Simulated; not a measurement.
# NdAs3Pb2: one candidate of a structure search, part 2 of 3

Where does this trial cell of NdAs3Pb2 go when cell and atoms are let free?

DFT PBE, scalar-relativistic, plane waves, PAW; 4f electrons in the core of a trivalent norm-conserving potential. The steps go on from the part before.

### Step 3. Coarse relaxation

Contents of input.yaml:

```yaml
crystal:
  lattice:
    - [6.35833202, 0.0, 0.0]
    - [-3.17916601, 5.50647706, 0.0]
    - [0.0, 0.0, 4.6961471]
  atoms:
    - { symbol: Nd, position: [0.0, 0.0, 0.19263026] }
    - { symbol: As, position: [0.0, 0.5, 0.99502307] }
    - { symbol: As, position: [0.5, 0.0, 0.99502307] }
    - { symbol: As, position: [0.5, 0.5, 0.99502307] }
    - { symbol: Pb, position: [0.66666667, 0.33333333, 0.49614772] }
    - { symbol: Pb, position: [0.33333333, 0.66666667, 0.49614772] }
basis:
  ecutwfc: 660
kpoints:
  mp_grid: { grid: [3, 3, 4] }
hamiltonian:
  xc: pbe
  pseudopotentials:
    kind: paw
    paw: { Nd: "pseudopotentials/pbe/nc/lanthanide_3plus/Nd.nc.paw" }
scf:
  occupations: { method: gaussian, width: 0.1 }
  lower_state_search: "off"
output:
  forces: true
  stress: true
  eigenvalues: true
relax:
  adjacent_minimum: "off"
  f_tol: 0.04
  max_steps: 70
  cell: { stress_tol: 0.4 }
```

On the command line:

```console
$ dft run input.yaml --threads 1 --pin off --max-ram 2560MiB --backend cpu --events-out ev --progress --plain --runs-dir out
```

The program printed:

```text
Warning: RAYON_NUM_THREADS=1 ignored (pool sized by the plan → 1); use --threads N
Nd: read from a norm-conserving record beside PAW files; such a site has no one-centre terms, and under a hybrid no exact exchange with its core (scaled_semilocal), whatever hamiltonian.pseudopotentials.frozen_core_exchange says
Engine: dft, aarch64-unknown-linux-gnu
Pseudopotentials: kind: paw
Pseudopotential: Nd, nc, valence charge 11, recommended cutoff 653.07327 eV (normal), <dir>
Pseudopotential: As, paw, valence charge 15, recommended cutoff 420 eV (normal), As.paw
Pseudopotential: Pb, paw, valence charge 14, recommended cutoff 420 eV (normal), Pb.paw
Functional definition: PBE
  parameter kappa = 0.804
  parameter beta = 0.06672455060314922
  exchange = pbe_x(kappa = kappa, mu = beta*pi^2/3)
  correlation = pbe_c(beta = beta)
Crystal: 6 atoms, lattice volume = 164.422 Å³
Basis set: ecut = 660 eV, 6361 PW (Γ), exchange–correlation on 108×108×80 points (8 copies of the dense FFT grid, shifted against one another)
Bands: 51, of which v1, the nominal top of the filled ones, is band 42 counted from 1 (41 counted from 0)
Symmetry: 12 space group operations
Space group: P6mm (ITA 183), of the structure as read, at distance tolerance 5.5e-5 Å
k-points: 9 of 36 (time reversal used)
Non-local potential: Nd, projectors of the file, l = 0: 2, l = 1: 2, l = 2: 2, l = 3: 1
Non-local potential: As, projectors of the file, l = 0: 2, l = 1: 2, l = 2: 3, l = 3: 1
Non-local potential: Pb, projectors of the file, l = 0: 2, l = 1: 2, l = 2: 2, l = 3: 2
PAW form: soft (Blöchl's): semilocal exchange-correlation on the pseudo side does not see the compensation charge
PAW one-centre angular grid: As, 590 points (default); XC on 64 Gauss nodes
PAW one-centre angular grid: Pb, 590 points (default); XC on 64 Gauss nodes
Initial density: superposition of atomic densities (chi_scale 0.1, normalization cell, long waves kept (reshape's long-wave potential 0.00 eV rms))
Initial wavefunctions: pseudopotential atomic-orbital guess
Functional: x = pbe(κ = 0.804, μ = 0.2195149727645171), c = pbe(β = 0.06672455060314922)
SCF iter   1: F=—  HF=-39424.000672 eV  |F-HF|=—  |Δ(HF+E_count)|=         —  Δρ=4.98e-2  dr2=1.98e1  ethr=3.10e-3  ⟨swp⟩=7.7  Hψ=1808  notcnv=0
preconditioner: auto → Kerker (q_TF=auto, 2.439 Å⁻¹)  [metal: Δε(μ)=0.060 eV  Ē_g=10.874 eV  σ=0.100 eV  W_gap=0.31  n_scr=44 (ndim 8)  ℏωp=19.6 eV  f_vac=0.000  D(μ)=8.03/eV (n_scr^D=70)]
SCF iter   2: F=—  HF=-39421.739106 eV  |F-HF|=—  |Δ(HF+E_count)|=    2.26e0  Δρ=1.84e-2  dr2=2.19e0  ethr=3.10e-3  ⟨swp⟩=3.1  Hψ=728  notcnv=0  defer=20
preconditioner: auto → Resta (q_TF=auto, 2.439 Å⁻¹)  ε∞=3.6  [insulator: Δε(μ)=0.236 eV  Ē_g=12.903 eV  σ=0.100 eV  W_gap=0.85  n_scr=44 (ndim 8)  ℏωp=20.9 eV  f_vac=0.000  D(μ)=3.05/eV (n_scr^D=20)  ε∞_Penn≈3.6]
SCF iter   3: F=—  HF=-39421.127060 eV  |F-HF|=—  |Δ(HF+E_count)|=   6.12e-1  Δρ=8.27e-3  dr2=4.13e-1  ethr=2.61e-3  ⟨swp⟩=3.1  Hψ=627  notcnv=0  defer=20
SCF iter   4: F=—  HF=-39421.010891 eV  |F-HF|=—  |Δ(HF+E_count)|=   1.16e-1  Δρ=1.74e-3  dr2=8.55e-3  ethr=4.92e-4  ⟨swp⟩=3.3  Hψ=733  notcnv=0  defer=21
SCF iter   5: F=—  HF=-39421.008156 eV  |F-HF|=—  |Δ(HF+E_count)|=   2.74e-3  Δρ=8.13e-4  dr2=1.95e-3  ethr=1.02e-5  ⟨swp⟩=2.3  Hψ=848  notcnv=0  defer=20
SCF iter   6: F=—  HF=-39421.007792 eV  |F-HF|=—  |Δ(HF+E_count)|=   3.64e-4  Δρ=2.33e-4  dr2=1.98e-4  ethr=2.33e-6  ⟨swp⟩=2.0  Hψ=810  notcnv=0  defer=20
SCF iter   7: F=—  HF=-39421.007800 eV  |F-HF|=—  |Δ(HF+E_count)|=   7.32e-6  Δρ=7.75e-5  dr2=1.96e-5  ethr=2.36e-7  ⟨swp⟩=2.0  Hψ=773  notcnv=0  defer=20
SCF iter   8: F=—  HF=-39421.007840 eV  |F-HF|=—  |Δ(HF+E_count)|=   4.08e-5  Δρ=1.49e-5  dr2=1.54e-6  ethr=2.33e-8  ⟨swp⟩=2.1  Hψ=604  notcnv=0  defer=20
SCF iter   9: F=—  HF=-39421.007840 eV  |F-HF|=—  |Δ(HF+E_count)|=   4.69e-8  Δρ=6.80e-6  dr2=3.55e-7  ethr=1.84e-9  ⟨swp⟩=2.0  Hψ=684  notcnv=0  defer=20
SCF iter  10: F=-39421.007840 eV  HF=-39421.007840 eV  |F-HF|=1.44e-8  |Δ(HF+E_count)|=   6.37e-8  Δρ=2.04e-6  dr2=1.71e-8  ethr=1.19e-10  ⟨swp⟩=13.0  Hψ=2289  notcnv=0
SCF 1 converged in 10 iterations: F = -39421.007840 eV  dr2 = 1.71e-8
relax step   1: F+E_penalty+E_count = -39421.00784018 eV  Δ(F+E_penalty+E_count) = +0.000e0 eV  max|allowed force component| = 9.189e-1 eV/Å  Δτ_max = 0.0000 Å  P = +2.156 GPa  Ω = 164.422 Å³  (10 SCF iters, dr2 threshold 1.00e-7 eV, accepted)
Crystal: 6 atoms, lattice volume = 170.255 Å³
Basis set: ecut = 660 eV, 6591 PW (Γ), exchange–correlation on 108×108×80 points (8 copies of the dense FFT grid, shifted against one another)
Initial density: handed on by an earlier stage of this run
Initial wavefunctions: those handed on with the density
iter 1 solved again at ethr=1.39e-4 eV; its pass at ethr=3.10e-3 eV (dr2=1.17e-1 eV) is discarded
SCF iter   1: F=—  HF=-39421.376932 eV  |F-HF|=—  |Δ(HF+E_count)|=         —  Δρ=6.12e-3  dr2=1.17e-1  ethr=1.39e-4  ⟨swp⟩=1.7  Hψ=2524  notcnv=0
preconditioner: auto → LDOS  [insulator: Δε(μ)=0.190 eV  Ē_g=13.410 eV  σ=0.100 eV  W_gap=0.64  n_scr=44 (ndim 8)  ℏωp=20.5 eV  f_vac=0.011  D(μ)=2.55/eV (n_scr^D=8)  ε∞_Penn≈3.3  β→1.0]
SCF iter   2: F=—  HF=-39421.349741 eV  |F-HF|=—  |Δ(HF+E_count)|=   2.72e-2  Δρ=2.06e-3  dr2=1.03e-2  ethr=1.39e-4  ⟨swp⟩=2.7  Hψ=788  notcnv=0
preconditioner: auto → Resta (q_TF=auto, 2.425 Å⁻¹)  ε∞=3.4  [insulator: Δε(μ)=0.123 eV  Ē_g=13.384 eV  σ=0.100 eV  W_gap=0.54  n_scr=44 (ndim 8)  ℏωp=20.5 eV  f_vac=0.004  D(μ)=2.82/eV (n_scr^D=20)  ε∞_Penn≈3.4  β→0.5]
SCF iter   3: F=—  HF=-39421.347563 eV  |F-HF|=—  |Δ(HF+E_count)|=   2.18e-3  Δρ=6.84e-4  dr2=8.08e-4  ethr=1.23e-5  ⟨swp⟩=2.6  Hψ=739  notcnv=0
SCF iter   4: F=—  HF=-39421.347632 eV  |F-HF|=—  |Δ(HF+E_count)|=   6.92e-5  Δρ=1.94e-4  dr2=9.64e-5  ethr=9.62e-7  ⟨swp⟩=2.7  Hψ=910  notcnv=0
SCF iter   5: F=—  HF=-39421.347687 eV  |F-HF|=—  |Δ(HF+E_count)|=   5.51e-5  Δρ=6.30e-5  dr2=1.03e-5  ethr=1.15e-7  ⟨swp⟩=2.0  Hψ=830  notcnv=0
SCF iter   6: F=—  HF=-39421.347688 eV  |F-HF|=—  |Δ(HF+E_count)|=   1.04e-6  Δρ=2.09e-5  dr2=1.11e-6  ethr=1.22e-8  ⟨swp⟩=2.0  Hψ=837  notcnv=0
SCF iter   7: F=-39421.347689 eV  HF=-39421.347689 eV  |F-HF|=3.33e-8  |Δ(HF+E_count)|=   6.64e-7  Δρ=5.37e-6  dr2=8.81e-8  ethr=7.14e-10  ⟨swp⟩=6.8  Hψ=2000  notcnv=0
SCF 2 converged in 7 iterations: F = -39421.347689 eV  dr2 = 8.81e-8
relax step   2: F+E_penalty+E_count = -39421.34768902 eV  Δ(F+E_penalty+E_count) = -3.398e-1 eV  max|allowed force component| = 6.188e-1 eV/Å  Δτ_max = 0.1948 Å  P = +0.535 GPa  Ω = 170.255 Å³  energy of the carried Pulay correction = -5.577e-5 eV  (7 SCF iters, dr2 threshold 6.00e-7 eV, accepted)
Crystal: 6 atoms, lattice volume = 170.669 Å³
Basis set: ecut = 660 eV, 6543 PW (Γ), exchange–correlation on 108×108×80 points (8 copies of the dense FFT grid, shifted against one another)
iter 1 solved again at ethr=1.42e-4 eV; its pass at ethr=3.10e-3 eV (dr2=1.20e-1 eV) is discarded
SCF iter   1: F=—  HF=-39421.643910 eV  |F-HF|=—  |Δ(HF+E_count)|=         —  Δρ=6.74e-3  dr2=1.20e-1  ethr=1.42e-4  ⟨swp⟩=1.1  Hψ=2549  notcnv=0
preconditioner: auto → LDOS  [metal: Δε(μ)=0.028 eV  Ē_g=13.418 eV  σ=0.100 eV  W_gap=0.16  n_scr=44 (ndim 8)  ℏωp=20.5 eV  f_vac=0.021  D(μ)=6.88/eV (n_scr^D=58)  β→1.0]
SCF iter   2: F=—  HF=-39421.610026 eV  |F-HF|=—  |Δ(HF+E_count)|=   3.39e-2  Δρ=1.93e-3  dr2=6.90e-3  ethr=1.42e-4  ⟨swp⟩=2.2  Hψ=779  notcnv=0
preconditioner: auto → Kerker (q_TF=auto, 2.424 Å⁻¹)  [metal: Δε(μ)=0.014 eV  Ē_g=13.432 eV  σ=0.100 eV  W_gap=0.08  n_scr=44 (ndim 8)  ℏωp=20.5 eV  f_vac=0.007  D(μ)=6.85/eV (n_scr^D=58)  β→0.5]
SCF iter   3: F=—  HF=-39421.610986 eV  |F-HF|=—  |Δ(HF+E_count)|=   9.60e-4  Δρ=7.57e-4  dr2=1.11e-3  ethr=8.22e-6  ⟨swp⟩=2.0  Hψ=701  notcnv=0
SCF iter   4: F=—  HF=-39421.611115 eV  |F-HF|=—  |Δ(HF+E_count)|=   1.29e-4  Δρ=1.53e-4  dr2=5.56e-5  ethr=1.33e-6  ⟨swp⟩=2.0  Hψ=805  notcnv=0
SCF iter   5: F=—  HF=-39421.611182 eV  |F-HF|=—  |Δ(HF+E_count)|=   6.71e-5  Δρ=4.87e-5  dr2=7.31e-6  ethr=6.62e-8  ⟨swp⟩=2.0  Hψ=691  notcnv=0
SCF iter   6: F=—  HF=-39421.611186 eV  |F-HF|=—  |Δ(HF+E_count)|=   3.76e-6  Δρ=1.86e-5  dr2=1.13e-6  ethr=8.70e-9  ⟨swp⟩=2.3  Hψ=799  notcnv=0
SCF iter   7: F=-39421.611186 eV  HF=-39421.611187 eV  |F-HF|=4.63e-7  |Δ(HF+E_count)|=   6.60e-7  Δρ=8.80e-6  dr2=3.35e-7  ethr=7.14e-10  ⟨swp⟩=7.3  Hψ=2065  notcnv=0
SCF 3 converged in 7 iterations: F = -39421.611186 eV  dr2 = 3.35e-7
relax step   3: F+E_penalty+E_count = -39421.61118645 eV  Δ(F+E_penalty+E_count) = -2.635e-1 eV  max|allowed force component| = 3.203e-1 eV/Å  Δτ_max = 0.1951 Å  P = +0.748 GPa  Ω = 170.669 Å³  energy of the carried Pulay correction = -5.966e-5 eV  (7 SCF iters, dr2 threshold 6.00e-7 eV, accepted)
[... 10 lines left out ...]
relax step   4: F+E_penalty+E_count = -39421.96586868 eV  Δ(F+E_penalty+E_count) = -3.547e-1 eV  max|allowed force component| = 9.821e-2 eV/Å  Δτ_max = 0.1447 Å  P = +0.100 GPa  Ω = 172.294 Å³  energy of the carried Pulay correction = -7.481e-5 eV  (6 SCF iters, dr2 threshold 6.00e-7 eV, accepted)
[... 12 lines left out ...]
relax step   5: F+E_penalty+E_count = -39422.22064308 eV  Δ(F+E_penalty+E_count) = -2.548e-1 eV  max|allowed force component| = 7.599e-2 eV/Å  Δτ_max = 0.1018 Å  P = +0.617 GPa  Ω = 171.461 Å³  energy of the carried Pulay correction = -6.706e-5 eV  (7 SCF iters, dr2 threshold 6.00e-7 eV, accepted)
[... 11 lines left out ...]
relax step   6: F+E_penalty+E_count = -39422.26475969 eV  Δ(F+E_penalty+E_count) = -4.412e-2 eV  max|allowed force component| = 1.422e-1 eV/Å  Δτ_max = 0.0755 Å  P = +0.634 GPa  Ω = 172.052 Å³  energy of the carried Pulay correction = -7.256e-5 eV  (6 SCF iters, dr2 threshold 6.00e-7 eV, accepted)
[... 12 lines left out ...]
relax step   7: F+E_penalty+E_count = -39422.28025764 eV  Δ(F+E_penalty+E_count) = -1.550e-2 eV  max|allowed force component| = 3.315e-2 eV/Å  Δτ_max = 0.1033 Å  P = -0.152 GPa  Ω = 173.400 Å³  energy of the carried Pulay correction = -8.504e-5 eV  (7 SCF iters, dr2 threshold 6.00e-7 eV, accepted)
[... 13 lines left out ...]
relax step   8: F+E_penalty+E_count = -39422.28143134 eV  Δ(F+E_penalty+E_count) = -1.174e-3 eV  max|allowed force component| = 2.756e-2 eV/Å  Δτ_max = 0.0353 Å  P = -0.097 GPa  Ω = 172.764 Å³  energy of the carried Pulay correction = -7.917e-5 eV  (8 SCF iters, accepted)
Basis set: ecut = 660 eV, 6659 PW (Γ), exchange–correlation on 100×100×96 points (8 copies of the dense FFT grid, shifted against one another)
Initial wavefunctions: pseudopotential atomic-orbital guess (no wavefunctions were taken with the density)
iter 1 solved again at ethr=6.87e-8 eV; its pass at ethr=3.10e-3 eV (dr2=5.77e-5 eV) is discarded
SCF iter   1: F=—  HF=-39422.286839 eV  |F-HF|=—  |Δ(HF+E_count)|=         —  Δρ=2.62e-4  dr2=1.09e-5  ethr=6.87e-8  ⟨swp⟩=4.0  Hψ=3163  notcnv=0
preconditioner: auto → LDOS  [insulator: Δε(μ)=0.179 eV  Ē_g=13.572 eV  σ=0.100 eV  W_gap=0.55  n_scr=40 (ndim 8)  ℏωp=20.4 eV  f_vac=0.042  D(μ)=1.72/eV (n_scr^D=8)  ε∞_Penn≈3.3  β→1.0]
SCF iter   2: F=—  HF=-39422.286904 eV  |F-HF|=—  |Δ(HF+E_count)|=   6.50e-5  Δρ=1.59e-5  dr2=4.29e-7  ethr=1.29e-8  ⟨swp⟩=2.0  Hψ=828  notcnv=0
SCF iter   3: F=—  HF=-39422.286917 eV  |F-HF|=—  |Δ(HF+E_count)|=   1.36e-5  Δρ=4.40e-6  dr2=7.94e-8  ethr=5.11e-10  ⟨swp⟩=2.0  Hψ=839  notcnv=0
SCF iter   4: F=—  HF=-39422.286917 eV  |F-HF|=—  |Δ(HF+E_count)|=   2.52e-8  Δρ=1.65e-6  dr2=5.62e-9  ethr=9.46e-11  ⟨swp⟩=2.0  Hψ=828  notcnv=0
SCF iter   5: F=-39422.286917 eV  HF=-39422.286917 eV  |F-HF|=5.09e-11  |Δ(HF+E_count)|=   1.35e-9  Δρ=5.69e-7  dr2=4.43e-10  ethr=4.57e-12  ⟨swp⟩=6.7  Hψ=1934  notcnv=0
SCF 9 converged in 5 iterations: F = -39422.286917 eV  dr2 = 4.43e-10
relax step   9: F+E_penalty+E_count = -39422.28691738 eV  Δ(F+E_penalty+E_count) = -5.486e-3 eV  max|allowed force component| = 2.755e-2 eV/Å  Δτ_max = 0.0000 Å  P = -0.045 GPa  Ω = 172.764 Å³  stress off target by 9.80e-2 GPa  SCF on the basis re-selected at this cell (its energy is not comparable with the rows above)  (5 SCF iters)
basis re-selected at this cell: Δ(F+E_penalty+E_count) = -5.486e-3 eV, ΔP = +0.052 GPa vs the last step (what re-selecting the basis moved, of the pressure what is left beyond the Pulay correction that the steps carried, after the strain that the cell walked since its last selection, with what the two solves' SCF thresholds leave and, on support functions, any second-order correction that the steps lacked; it is no measure of the basis error at this ecutwfc). The dense FFT grid was sized anew with the basis: this SCF ran on 50×50×48 points, the steps before it on 54×54×40, so part of this shift can come from that change (see relax.cell in the input reference). This SCF's stress stands 9.80e-2 GPa from its target on what of the cell is left free (relax.cell.stress_tol is 4.00e-1 GPa) and its largest allowed force component is 2.75e-2 eV/Å (relax.f_tol is 4.00e-2 eV/Å): within both
SCF converged after 5 iterations
Free energy (F): -39422.286917 eV
Harris-Foulkes:  -39422.286917 eV  (|F-HF|=5.09e-11)
Internal energy: -39422.278332 eV  (E = F + TS)
E sigma→0 (E₀):  -39422.282625 eV
Entropy (-TS):   -0.008585 eV (-1.431 meV/atom)
Fermi energy:    9.929710 eV
--- Per-component energies (eV) ---
  E_band       = -916.198633
  E_kinetic    = 1123.260243
  E_local      = -8957.766696  (includes V_loc(G=0)·N_el)
  E_nonlocal   = -1261.485646
  E_hartree    = 4414.586992
  E_xc         = -933.687812
  E_vxc        = -682.227392  (∫ρ·V_xc dr)
  E_paw        = -26312.871341  (= ΣΔE_a)
  E_vpaw       = 32.846915  (= ΣTr[D̂ρ^β])
  E_aug_tail   = -0.000011  (compensation charges beyond the density's cutoff)
  E_ewald      = -7494.314061
  E_smearing   = -0.008585  (= −TS)
  E_closure    = -0.000000  (closes the sum)
  Σ components = -39422.286917   (vs F -39422.286917, Δ=0.00e0)
--- Forces (eV/Å), atoms counted from 1 ---
  atom   1  Nd    -0.00000000     0.00000000    -0.01622265
  atom   2  As    -0.00000000     0.00000000    -0.01295367
  atom   3  As    -0.00000000     0.00000000    -0.01295367
  atom   4  As    -0.00000000    -0.00000000    -0.01295367
  atom   5  Pb     0.00000000    -0.00000000     0.02754767
  atom   6  Pb    -0.00000000     0.00000000     0.02754767
  max |Σ_I F_I| component: 1.17e-5 eV/Å
--- Stress (GPa, compression-positive) ---
       -0.097988       0.000000      -0.000000
        0.000000      -0.097988       0.000000
       -0.000000       0.000000       0.059719
  P = ⅓ Tr σ = -0.0454 GPa (-0.454 kbar)
--- Band table (eV; the first three rows and the last of 9) ---
  k-point 0: bands = ["-28.5569", "-25.8844", "-25.8603", "-25.8557", "-25.8557", "-25.8476", "-25.8476", "-25.7877", "-25.7877", "-25.7539", "-25.7021", "-25.7021", "-25.6989", "-25.6968", "-25.6935", "-25.6935", "-9.8378", "-9.6346", "-9.6346", "-7.4677", "-7.4145", "-7.4145", "-7.4111", "-7.4111", "-7.3361", "-7.3343", "-7.3343", "-7.3179", "-7.3179", "-3.0291", "0.2570", "0.2570", "1.1495", "2.1612", "4.9945", "5.7673", "6.6312", "6.6312", "9.0058", "9.0058", "9.0668", "9.0668", "10.2721", "10.4251", "10.5560", "10.5560", "12.1293", "12.7125", "12.7125", "12.7796", "12.7796"]
  k-point 1: bands = ["-28.5569", "-25.8844", "-25.8603", "-25.8557", "-25.8557", "-25.8476", "-25.8476", "-25.7877", "-25.7877", "-25.7539", "-25.7021", "-25.7021", "-25.6989", "-25.6968", "-25.6935", "-25.6935", "-9.8404", "-9.6344", "-9.6344", "-7.4604", "-7.4162", "-7.4162", "-7.4121", "-7.4121", "-7.3347", "-7.3347", "-7.3323", "-7.3181", "-7.3181", "-2.8845", "0.3151", "0.3151", "0.4093", "2.3922", "4.9327", "6.4092", "6.6986", "6.6986", "7.5054", "7.5054", "10.1051", "10.1051", "10.8368", "11.0561", "11.0561", "11.7391", "12.1440", "12.6244", "12.8079", "12.8079", "13.2184"]
  k-point 2: bands = ["-28.5569", "-25.8844", "-25.8604", "-25.8556", "-25.8556", "-25.8476", "-25.8476", "-25.7877", "-25.7877", "-25.7539", "-25.7021", "-25.7021", "-25.6988", "-25.6968", "-25.6935", "-25.6935", "-9.8429", "-9.6342", "-9.6342", "-7.4531", "-7.4187", "-7.4187", "-7.4125", "-7.4125", "-7.3350", "-7.3350", "-7.3285", "-7.3182", "-7.3182", "-2.7010", "-0.1944", "0.3758", "0.3758", "2.7696", "4.1202", "6.7727", "6.7727", "6.9296", "6.9296", "8.5813", "9.7611", "9.7611", "10.2131", "12.1589", "12.2372", "12.2372", "12.3025", "12.6425", "12.9571", "12.9571", "13.2116"]
  k-point 8: bands = ["-28.5553", "-25.8693", "-25.8693", "-25.8540", "-25.8540", "-25.8531", "-25.8475", "-25.7899", "-25.7717", "-25.7717", "-25.7020", "-25.6995", "-25.6995", "-25.6977", "-25.6977", "-25.6930", "-9.8404", "-9.6617", "-9.6617", "-7.4871", "-7.4428", "-7.4428", "-7.4280", "-7.3765", "-7.3765", "-7.3265", "-7.3133", "-7.3133", "-7.2386", "-1.3709", "-1.3709", "0.2577", "0.9133", "0.9133", "6.2051", "6.5877", "6.5877", "6.9708", "8.4792", "8.4792", "9.2682", "9.2682", "10.8674", "11.0369", "11.0369", "11.3461", "11.6143", "11.6143", "11.9715", "12.8940", "12.8940"]
--- Relaxed structure (8 steps of the walk, 8 accepted, 1 SCFs on fresh bases) ---
  F+E_penalty+E_count = -39422.28691738 eV   max|allowed force component| = 2.755e-2 eV/Å   (the final SCF, on the basis selected at the relaxed cell)
  cell:  # Å, volume = 172.7638 Å³
    - [5.951475835722991, 1.505670355633789e-17, 4.9921120704884065e-33]
    - [-2.9757379178614953, 5.154129263745332, -3.270377683885736e-33]
    - [3.68708216845989e-33, -6.053418485531163e-34, 5.632130544142545]
  atoms:
    - { symbol: Nd, position: [-2.8395576717498433e-34, 3.1575301907031654e-35, 0.10270243912335694] }
    - { symbol: As, position: [2.7755575615628914e-17, 0.5, 1.0122088330606782] }
    - { symbol: As, position: [0.49999999999999994, 3.1147483359568173e-34, 1.0122088330606782] }
    - { symbol: As, position: [0.5, 0.5, 1.0122088330606782] }
    - { symbol: Pb, position: [0.6666666666666666, 0.3333333333333333, 0.515332985847304] }
    - { symbol: Pb, position: [0.3333333333333333, 0.6666666666666666, 0.515332985847304] }
```

Wall time 2.5 min (1 thread of Arm Neoverse V1, shared host); peak memory 0.48 GiB.

Step by step:

```
step  energy from step 1 (eV/cell)  largest force component (eV/Å)  pressure (GPa)  volume (Å³)
   1                        0.0000                          0.9189            2.16       164.42
   2                       -0.3398                          0.6188            0.53       170.25
   3                       -0.6033                          0.3203            0.75       170.67
   4                       -0.9580                          0.0982            0.10       172.29
   5                       -1.2128                          0.0760            0.62       171.46
   6                       -1.2569                          0.1422            0.63       172.05
   7                       -1.2724                          0.0331           -0.15       173.40
   8                       -1.2736                          0.0276           -0.10       172.76
   9                       -1.2791                          0.0275           -0.05       172.76
```

Step 1 is the start. Step 9 repeats the geometry before it on a plane-wave basis chosen anew for that cell, so its energy need not be comparable with the rows above.

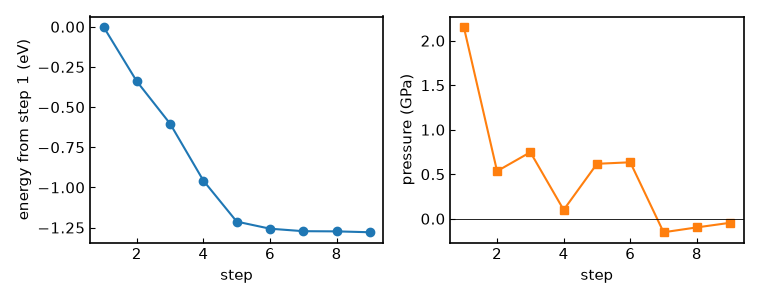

Energy and pressure along the relaxation.

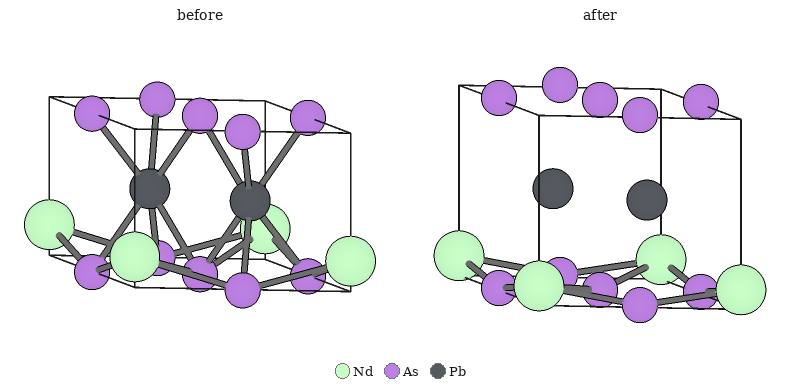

The structure before (left) and after (right) the relaxation, drawn at the same scale.

|  | before | after | change |
| --- | --- | --- | --- |
| a (Å) | 6.358 | 5.951 | -6.4 % |
| b (Å) | 6.358 | 5.951 | -6.4 % |
| c (Å) | 4.696 | 5.632 | +19.9 % |
| volume (Å³/atom) | 27.40 | 28.79 | +5.1 % |
| shortest distance (Å) | 2.976 | 2.976 | 0.0 % |
| space group (0.01 Å) | P6mm | P6mm | same |

The run keeps the 12 symmetry operations of the start, so it could not have lowered the symmetry.

(Continued in part 3 of 3.)
